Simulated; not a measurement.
# Zr2N: response to a shear that moves c along a

A series on Zr2N: a shear that moves c along a, +0 to +12 %; the cell is held and the atoms relax. Wanted: energy, stress and any gap along the series.

Program: an electronic-structure code. Level of theory: DFT PBEsol, scalar-relativistic, plane waves, PAW. These are calculated values, not measurements.

2 further runs of the same task are left out: 2 set aside as unsound or not needed.

## 1. The system as given

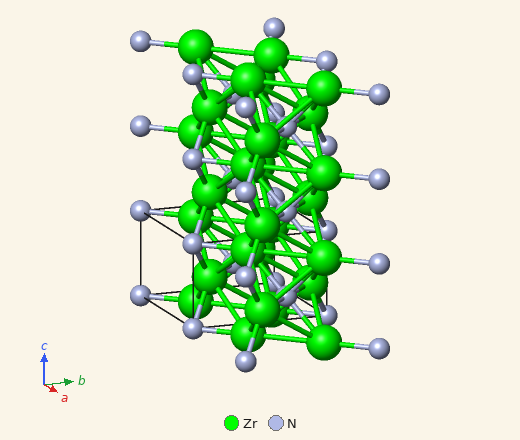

The starting structure, seen slightly off an axis (zirconium green, nitrogen light blue). 2×1×3 cells are drawn. Atoms on the faces are drawn again on the opposite ones.

As a file:

```
CELL_PARAMETERS angstrom
5.37005 0.00000 0.00000
0.00000 5.37005 0.00000
0.00000 0.00000 3.27262
ATOMIC_POSITIONS crystal
Zr 0.29625 0.29625 0.00000
Zr 0.70375 0.70375 0.00000
Zr 0.79625 0.20375 0.50000
Zr 0.20375 0.79625 0.50000
N 0.00000 0.00000 0.00000
N 0.50000 0.50000 0.50000
```

It goes back to an entry of the Materials Project, which need not be the stable form.

It is the result of an earlier relaxation at this level (volume 15.73 Å³/atom; gap on the mesh: none (metal)).

The unstrained cell was computed beforehand with the same settings: E(σ→0) = -17279.7687 eV for 6 atoms, gap none (metal).

## 2. Strain +2.0 %

The input, input.yaml:

```yaml
crystal:
  lattice:
    - [5.3700487857, 0.0, 0.0]
    - [0.0, 5.3700487857, 0.0]
    - [0.0654524596, 0.0, 3.2726229792]
  atoms:
    - { symbol: Zr, position: [0.2962523363, 0.2962523363, 0.0] }
    - { symbol: Zr, position: [0.7037476637, 0.7037476637, 0.0] }
    - { symbol: Zr, position: [0.7962523363, 0.2037476637, 0.5] }
    - { symbol: Zr, position: [0.2037476637, 0.7962523363, 0.5] }
    - { symbol: "N", position: [0.0, 0.0, 0.0] }
    - { symbol: "N", position: [0.5, 0.5, 0.5] }
basis:
  ecutwfc: 420
kpoints:
  mp_grid: { grid: [8, 8, 12] }
hamiltonian:
  xc: pbesol
scf:
  occupations: { method: gaussian, width: 0.1 }
output:
  forces: true
  stress: true
  eigenvalues: true
  write_density: true
  write_potential: true
  elf: true
  volumetric_format: npy
relax:
  adjacent_minimum: "off"
  f_tol: 0.008
  max_steps: 40
```

Command:

```
$ dft run input.yaml --threads 1 --pin off --max-ram 2560MiB --backend cpu --events-out ev --progress --plain --runs-dir out
```

What it wrote, cut to the lines that bear on the results:

```text
Warning: output.stress: scf.convergence.dr2_threshold = 6.4e-8 eV (the default of a walk held to its f_tol) is looser than the 6e-10 eV advised for a printed stress (1e-10 eV for each atom of the cell: 6). What an SCF threshold leaves in a stress goes as its square root, and in the free [...]
Warning: RAYON_NUM_THREADS=1 ignored (pool sized by the plan → 1); use --threads N
[...]
Pseudopotentials: kind: paw
Pseudopotential: Zr, paw, valence charge 12, recommended cutoff 420 eV (normal), Zr.paw
Pseudopotential: N, paw, valence charge 5, recommended cutoff 420 eV (normal), N.paw
Functional definition: PBEsol
[...]
Crystal: 6 atoms, lattice volume = 94.374 Å³
Basis set: ecut = 420 eV, 1845 PW (Γ), exchange–correlation on 72×72×48 points (8 copies of the dense FFT grid, shifted against one another)
Bands: 35, of which v1, the nominal top of the filled ones, is band 29 counted from 1 (28 counted from 0)
Symmetry: 4 space group operations
Space group: P21/c (ITA 14), of the structure as read, at distance tolerance 4.6e-5 Å
k-points: 250 of 768
[...]
SCF iter   1: F=—  HF=-17279.768483 eV  |F-HF|=—  |Δ(HF+E_count)|=         —  Δρ=6.78e-3  dr2=2.66e-2  ethr=1.77e-3  ⟨swp⟩=4.7  Hψ=34057  notcnv=0
[...]
relax step   1: F+E_penalty+E_count = -17279.76129065 eV  Δ(F+E_penalty+E_count) = +0.000e0 eV  max|allowed force component| = 4.248e-2 eV/Å  Δτ_max = 0.0000 Å  (6 SCF iters, dr2 threshold 1.60e-6 eV, accepted)
[...]
relax step   2: F+E_penalty+E_count = -17279.76164521 eV  Δ(F+E_penalty+E_count) = -3.546e-4 eV  max|allowed force component| = 5.197e-3 eV/Å  Δτ_max = 0.0047 Å  (4 SCF iters, dr2 threshold 1.13e-7 eV, accepted)
[...]
relax step   3: F+E_penalty+E_count = -17279.76164522 eV  Δ(F+E_penalty+E_count) = -5.944e-9 eV  max|allowed force component| = 5.200e-3 eV/Å  Δτ_max = 0.0000 Å  (2 SCF iters, accepted)
SCF converged after 2 iterations
Free energy (F): -17279.761645 eV
[...]
E sigma→0 (E₀):  -17279.753834 eV
Entropy (-TS):   -0.015621 eV (-2.604 meV/atom)
Fermi energy:    15.240494 eV
[...]
--- Forces (eV/Å), atoms counted from 1 ---
  atom   1  Zr    -0.00060545     0.00020015    -0.00520046
  atom   2  Zr     0.00060545    -0.00020015     0.00520046
  atom   3  Zr    -0.00060545    -0.00020015    -0.00520046
  atom   4  Zr     0.00060545     0.00020015     0.00520046
  atom   5  N      0.00000000     0.00000000     0.00000000
  atom   6  N      0.00000000     0.00000000     0.00000000
[...]
--- Stress (GPa, compression-positive) ---
       -0.117658       0.000000      -2.507884
        0.000000      -0.071066      -0.000000
       -2.507886      -0.000000       0.126242
  P = ⅓ Tr σ = -0.0208 GPa (-0.208 kbar)
--- Band table (eV; the first three rows and the last of 250) ---
[...]
--- Relaxed structure (3 steps of the walk, 3 accepted, 0 SCFs on fresh bases) ---
  F+E_penalty+E_count = -17279.76164522 eV   max|allowed force component| = 5.200e-3 eV/Å
  atoms:
    - { symbol: Zr, position: [0.29611131000654844, 0.29626713997949244, 0.0014196975271266402] }
    - { symbol: Zr, position: [0.7038886899934514, 0.7037328600205075, -0.00141969752712664] }
    - { symbol: Zr, position: [0.7961113100065484, 0.2037328600205075, 0.5014196975271267] }
    - { symbol: Zr, position: [0.20388868999345144, 0.7962671399794925, 0.49858030247287344] }
    - { symbol: N, position: [5.383946979588872e-22, 0.0, -4.417260728887018e-20] }
    - { symbol: N, position: [0.49999999999999994, 0.5, 0.5000000000000001] }
```

Wall time 1.8 min (1 thread of Intel Xeon at 2.70GHz, shared host); peak memory 0.83 GiB.

Relaxation path:

```csv
step,energy from step 1 (eV/cell),largest force component (eV/Å)
1,0.0000,0.0425
2,-0.0004,0.0052
3,-0.0004,0.0052
```

Step 1 is the start.

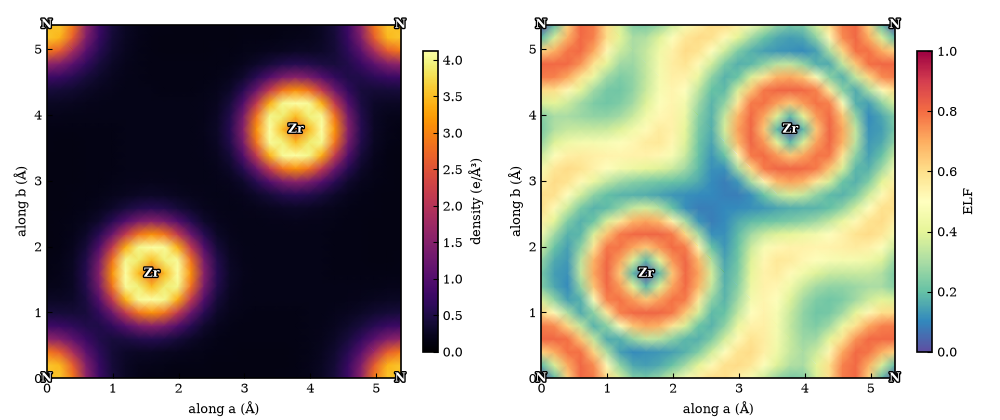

Density (left) and ELF (right) in a lattice plane of the grid's cell (edges 5.37 and 5.37 Å, at 0.001 of the third edge), which holds Zr and N. Only atoms in the plane are labelled. Both are smooth fields of the valence electrons: close to the nuclei they are not physical.

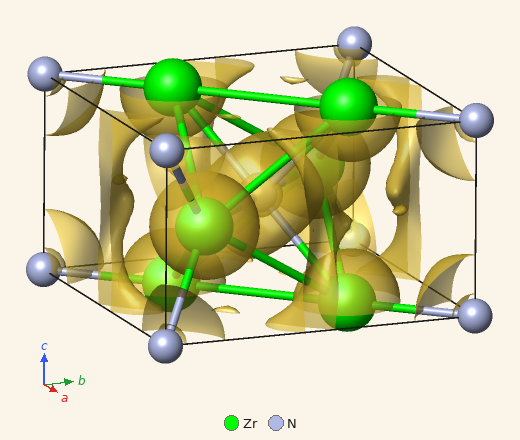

Surface of ELF = 0.56, drawn in one cell.

Maxima of ELF outside the ion cores: 0.81 in the shell around N, 0.6 Å from N; 0.62 between the atoms, 2.0 Å from Zr.

The cell is held at each strain. Atoms start from the nearest strain of the same sign that is done.

## 3. Strain +4.0 %

The input, input.yaml:

```yaml
crystal:
  lattice:
    - [5.3700487857, 0.0, 0.0]
    - [0.0, 5.3700487857, 0.0]
    - [0.1309049192, 0.0, 3.2726229792]
  atoms:
    - { symbol: Zr, position: [0.29611131, 0.29626714, 0.0014196975] }
    - { symbol: Zr, position: [0.70388869, 0.70373286, -0.0014196975] }
    - { symbol: Zr, position: [0.79611131, 0.20373286, 0.5014196975] }
    - { symbol: Zr, position: [0.20388869, 0.79626714, 0.4985803025] }
    - { symbol: "N", position: [0.0, 0.0, 0.0] }
    - { symbol: "N", position: [0.5, 0.5, 0.5] }
basis:
  ecutwfc: 420
kpoints:
  mp_grid: { grid: [8, 8, 12] }
hamiltonian:
  xc: pbesol
scf:
  occupations: { method: gaussian, width: 0.1 }
output:
  forces: true
  stress: true
  eigenvalues: true
relax:
  adjacent_minimum: "off"
  f_tol: 0.008
  max_steps: 40
```

Command:

```
$ dft run input.yaml --threads 1 --pin off --max-ram 2560MiB --backend cpu --events-out ev --progress --plain --runs-dir out
```

What it wrote, cut to the lines that bear on the results:

```text
Warning: output.stress: scf.convergence.dr2_threshold = 6.4e-8 eV (the default of a walk held to its f_tol) is looser than the 6e-10 eV advised for a printed stress (1e-10 eV for each atom of the cell: 6). What an SCF threshold leaves in a stress goes as its square root, and in the free [...]
Warning: RAYON_NUM_THREADS=1 ignored (pool sized by the plan → 1); use --threads N
[...]
Pseudopotentials: kind: paw
Pseudopotential: Zr, paw, valence charge 12, recommended cutoff 420 eV (normal), Zr.paw
Pseudopotential: N, paw, valence charge 5, recommended cutoff 420 eV (normal), N.paw
Functional definition: PBEsol
[...]
Crystal: 6 atoms, lattice volume = 94.374 Å³
Basis set: ecut = 420 eV, 1845 PW (Γ), exchange–correlation on 72×72×48 points (8 copies of the dense FFT grid, shifted against one another)
Bands: 35, of which v1, the nominal top of the filled ones, is band 29 counted from 1 (28 counted from 0)
Symmetry: 4 space group operations
Space group: P21/c (ITA 14), of the structure as read, at distance tolerance 4.6e-5 Å
k-points: 250 of 768
[...]
  atom   3  Zr    -0.00153308    -0.00143764    -0.00485678
  atom   4  Zr     0.00153308     0.00143764     0.00485678
  atom   5  N     -0.00000000     0.00000000     0.00000000
  atom   6  N      0.00000000     0.00000000     0.00000000
[...]
--- Stress (GPa, compression-positive) ---
       -0.161233       0.000000      -4.998445
        0.000000       0.029086       0.000000
       -4.998445       0.000000       0.256604
  P = ⅓ Tr σ = 0.0415 GPa (0.415 kbar)
--- Band table (eV; the first three rows and the last of 250) ---
[...]
--- Relaxed structure (2 steps of the walk, 2 accepted, 0 SCFs on fresh bases) ---
  F+E_penalty+E_count = -17279.71731720 eV   max|allowed force component| = 4.857e-3 eV/Å
  atoms:
    - { symbol: Zr, position: [0.29575085042720456, 0.296406387787068, 0.0026727810122904676] }
    - { symbol: Zr, position: [0.7042491495727955, 0.7035936122129319, -0.0026727810122904676] }
    - { symbol: Zr, position: [0.7957508504272044, 0.20359361221293196, 0.5026727810122906] }
    - { symbol: Zr, position: [0.20424914957279547, 0.796406387787068, 0.4973272189877096] }
    - { symbol: N, position: [-7.806723118758716e-21, 0.0, 4.417260728887018e-20] }
    - { symbol: N, position: [0.4999999999999999, 0.5, 0.5000000000000001] }
```

Run time: 95 s. Hardware: 1 thread of Intel Xeon at 2.70GHz, shared host; peak memory 0.83 GiB.

Step by step:

```csv
step,energy from step 1 (eV/cell),largest force component (eV/Å)
1,0.0000,0.0377
2,-0.0003,0.0049
```

Step 1 is the start.

[end of part 1 of 2]
